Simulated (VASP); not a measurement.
Run report: LiH, single-point calculation

LiH (Fm-3m, 2 atoms in the cell), computed with DFT, plane waves, PAW, settings varied from a r2SCAN run (VASP 6.6.1).

The structure derives from an entry of the Crystallography Open Database. The geometry comes from this level: r2scan-rvv10 (a point of a series of strains).

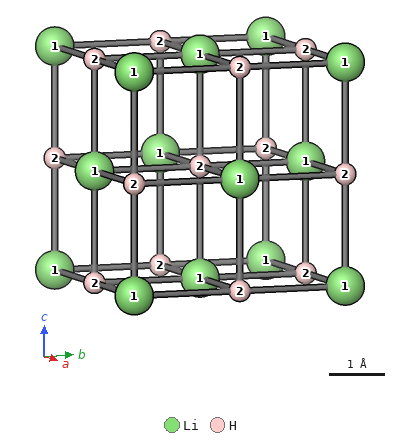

*The input geometry (ball-and-stick view of the cell 4 times as large as that of the calculation, set on its symmetry axes, seen slightly off an axis; atoms are numbered from 1 in the order of the input).*

### INCAR
```
ENCUT = 520.000000
SIGMA = 0.010000
EDIFF = 1.00e-07
ALGO = Normal
METAGGA = R2SCAN
IBRION = -1
ISIF = 2
ISMEAR = 0
NBANDS = 9
NELM = 120
NSW = 0
LASPH = .TRUE.
LCHARG = .FALSE.
LWAVE = .FALSE.
LREAL = .FALSE.
PREC = Low
NELECT = 4.1
NELMIN = 4
```

### KPOINTS
```
KPOINTS created by Atomic Simulation Environment
0
Gamma
10 10 10
0 0 0
```

### POSCAR
```
Li H
 1.0000000000000000
     0.0000000000000000    2.0678196931000001    2.0678196931000001
     2.0678196931000001    0.0000000000000000    2.0678196931000001
     2.0678196931000001    2.0678196931000001    0.0000000000000000
 Li  H
   1   1
Cartesian
  0.0000000000000000  0.0000000000000000  0.0000000000000000
  2.0678196931000006  2.0678196931000006  2.0678196931000006
```

Hardware: 1 CPU thread, shared host.

Run as:
```bash
mpirun -np 1 vasp_std
```

### OSZICAR
```
N       E                     dE             d eps       ncg     rms          rms(c)
DAV:   1    -0.190152985910E+01   -0.19015E+01   -0.15271E+03   854   0.428E+02
DAV:   2    -0.704255630563E+01   -0.51410E+01   -0.50751E+01  1215   0.590E+01
DAV:   3    -0.710993821038E+01   -0.67382E-01   -0.67361E-01  1028   0.590E+00
DAV:   4    -0.711014487824E+01   -0.20667E-03   -0.20664E-03  1184   0.333E-01
DAV:   5    -0.711014629392E+01   -0.14157E-05   -0.14162E-05  1035   0.185E-02    0.268E+00
DAV:   6    -0.650868513414E+01    0.60146E+00   -0.19433E-01  1043   0.258E+00    0.148E+00
DAV:   7    -0.645233209896E+01    0.56353E-01   -0.16179E-01   852   0.193E+00    0.209E-01
DAV:   8    -0.645395477767E+01   -0.16227E-02   -0.51546E-03  1015   0.591E-01    0.112E-01
DAV:   9    -0.645449723565E+01   -0.54246E-03   -0.80997E-04   977   0.188E-01    0.164E-02
DAV:  10    -0.645451072327E+01   -0.13488E-04   -0.11410E-05  1086   0.292E-02    0.508E-03
DAV:  11    -0.645450107299E+01    0.96503E-05   -0.20181E-06  1066   0.109E-02    0.947E-04
DAV:  12    -0.645450163991E+01   -0.56692E-06   -0.60792E-08  1092   0.208E-03    0.693E-04
DAV:  13    -0.645450426005E+01   -0.26201E-05   -0.20009E-08   730   0.117E-03    0.822E-05
DAV:  14    -0.645450404830E+01    0.21175E-06   -0.13154E-09   540   0.255E-04    0.318E-05
DAV:  15    -0.645450400208E+01    0.46221E-07   -0.13867E-10   538   0.783E-05
   1 F= -.64545040E+01 E0= -.64544878E+01  d E =-.324149E-04
```

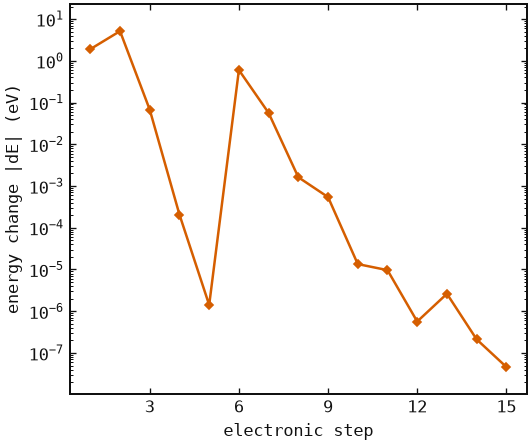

*Convergence of the self-consistent field: energy change |dE| against the electronic step.*

It takes 15 electronic steps. The density is held fixed in the first few steps, and dE rises again when its update begins.

### Parts of OUTCAR
```
k-points           NKPTS =     47   k-points in BZ     NKDIM =     47   number of bands    NBANDS=      9

   NELECT =       4.1000    total number of electrons

   dimension x,y,z NGX =    16 NGY =   16 NGZ =   16
   dimension x,y,z NGXF=    18 NGYF=   18 NGZF=   18

  energy-cutoff  :      520.00
  volume of cell :       17.68
      direct lattice vectors                 reciprocal lattice vectors
     0.000000000  2.067819693  2.067819693    -0.241800579  0.241800579  0.241800579
     2.067819693  0.000000000  2.067819693     0.241800579 -0.241800579  0.241800579
     2.067819693  2.067819693  0.000000000     0.241800579  0.241800579 -0.241800579

 k-points in reciprocal lattice and weights: KPOINTS created by Atomic Simulation Env
   0.00000000  0.00000000  0.00000000       0.001
   0.10000000  0.00000000  0.00000000       0.008
   0.20000000  0.00000000  0.00000000       0.008
   0.30000000  0.00000000  0.00000000       0.008
   0.40000000  0.00000000  0.00000000       0.008
   0.50000000  0.00000000  0.00000000       0.004
   0.10000000  0.10000000  0.00000000       0.006
   0.20000000  0.10000000  0.00000000       0.024
   0.30000000  0.10000000  0.00000000       0.024
   0.40000000  0.10000000  0.00000000       0.024
   0.50000000  0.10000000  0.00000000       0.024
  -0.40000000  0.10000000  0.00000000       0.024
  -0.30000000  0.10000000  0.00000000       0.024
  -0.20000000  0.10000000  0.00000000       0.024
  -0.10000000  0.10000000  0.00000000       0.012
   0.20000000  0.20000000  0.00000000       0.006
   0.30000000  0.20000000  0.00000000       0.024
   0.40000000  0.20000000  0.00000000       0.024
   0.50000000  0.20000000  0.00000000       0.024
  -0.40000000  0.20000000  0.00000000       0.024
  -0.30000000  0.20000000  0.00000000       0.024
  -0.20000000  0.20000000  0.00000000       0.012
   0.30000000  0.30000000  0.00000000       0.006
   0.40000000  0.30000000  0.00000000       0.024
   0.50000000  0.30000000  0.00000000       0.024
  -0.40000000  0.30000000  0.00000000       0.024
  -0.30000000  0.30000000  0.00000000       0.012
   0.40000000  0.40000000  0.00000000       0.006
   0.50000000  0.40000000  0.00000000       0.024
  -0.40000000  0.40000000  0.00000000       0.012
   0.50000000  0.50000000  0.00000000       0.003
   0.30000000  0.20000000  0.10000000       0.024
   0.40000000  0.20000000  0.10000000       0.048
   0.50000000  0.20000000  0.10000000       0.048
  -0.40000000  0.20000000  0.10000000       0.024
   0.40000000  0.30000000  0.10000000       0.024
   0.50000000  0.30000000  0.10000000       0.048
  -0.40000000  0.30000000  0.10000000       0.048
  -0.30000000  0.30000000  0.10000000       0.048
  -0.20000000  0.30000000  0.10000000       0.024
   0.50000000  0.40000000  0.10000000       0.024
  -0.40000000  0.40000000  0.10000000       0.048
  -0.30000000  0.40000000  0.10000000       0.024
  -0.40000000  0.50000000  0.10000000       0.012
  -0.40000000  0.40000000  0.20000000       0.024
  -0.30000000  0.40000000  0.20000000       0.024
  -0.30000000  0.50000000  0.20000000       0.012

 E-fermi :   3.5441

 k-point     1 :       0.0000    0.0000    0.0000
  band No.  band energies     occupation
      1     -46.4808      2.00000
      2      -5.8916      2.00000
      3      15.6371      0.00000
      4      17.6683      0.00000
      5      17.6748      0.00000
      6      17.6748      0.00000
      7      21.9198      0.00000
      8      21.9198      0.00000
      9      21.9235      0.00000

 k-point     2 :       0.1000    0.0000    0.0000
  band No.  band energies     occupation
      1     -46.4775      2.00000
      2      -5.7141      2.00000
      3      14.1531      0.00000
      4      16.5962      0.00000
      5      17.2566      0.00000
      6      17.2615      0.00000
      7      21.6591      0.00000
      8      22.8284      0.00000
      9      22.8317      0.00000

 k-point     3 :       0.2000    0.0000    0.0000
  band No.  band energies     occupation
      1     -46.4695      2.00000
      2      -5.2008      2.00000
      3      10.9294      0.00000
      4      15.2951      0.00000
      5      16.6235      0.00000
      6      16.6278      0.00000
      7      22.6087      0.00000
      8      22.6097      0.00000
      9      22.6129      0.00000

 k-point     4 :       0.3000    0.0000    0.0000
  band No.  band energies     occupation
      1     -46.4597      2.00000
      2      -4.4146      2.00000
      3       7.8318      0.00000
      4      14.2492      0.00000
      5      16.2821      0.00000
      6      16.2867      0.00000
      7      20.4497      0.00000
      8      20.4514      0.00000
      9      24.1686      0.00000

 k-point     5 :       0.4000    0.0000    0.0000
  band No.  band energies     occupation
      1     -46.4517      2.00000
      2      -3.5591      2.00000
      3       5.5222      0.00000
      4      13.5735      0.00000
      5      16.3256      0.00000
      6      16.3315      0.00000
      7      18.8460      0.00000
      8      18.8489      0.00000
      9      25.9331      0.00000

 [... the levels of 41 k-points are left out ...]

 k-point    47 :      -0.3000    0.5000    0.2000
  band No.  band energies     occupation
      1     -46.4387      2.00000
      2      -0.9022      2.00000
      3       4.2496      0.00000
      4       6.0327      0.00000
      5      11.3044      0.00000
      6      17.5017      0.00000
      7      20.9904      0.00000
      8      26.3851      0.00000
      9      27.6439      0.00000

  Total        0.0801832      0.0801832      0.0801832     -0.0000000      0.0000000     -0.0000000
  in kB        7.2648410      7.2648410      7.2648410     -0.0000000      0.0000000     -0.0000000
  external PRESSURE =       7.2648410 kB  Pullay stress =       0.0000000 kB

 POSITION                                       TOTAL-FORCE (eV/Angst)
 -----------------------------------------------------------------------------------
      0.00000      0.00000      0.00000        -0.000000     -0.000000     -0.000000
      2.06782      2.06782      2.06782         0.000000      0.000000      0.000000
 -----------------------------------------------------------------------------------
    total drift:                               -0.000000      0.000000      0.000000

  FREE ENERGIE OF THE ION-ELECTRON SYSTEM (eV)
  ---------------------------------------------------
  free  energy   TOTEN  =        -6.4545040021 eV

  energy  without entropy=       -6.4544715872  energy(sigma->0) =       -6.45448779
```

### Summary

- outcome: converged
- space group (tolerance 0.01 Å): Fm-3m (225)
- electrons treated: 4.100
- free energy: −6.4545 eV
- Fermi energy: 3.544 eV
- pressure: 0.73 GPa
- largest force (length of the vector): under 0.001 eV/Å
- wall time: 11 s
- peak memory: 0.11 GiB

### Remarks

Settings chosen away from the usual ones: PREC = Low; NELECT changed by +0.1 from the neutral count; NELMIN = 4. These settings are looser than, or depart from, a standard set-up, so the numbers are not reference values for this system.

Hardware: one MPI rank of Intel Xeon Platinum 8488C. The machine was shared with other jobs.
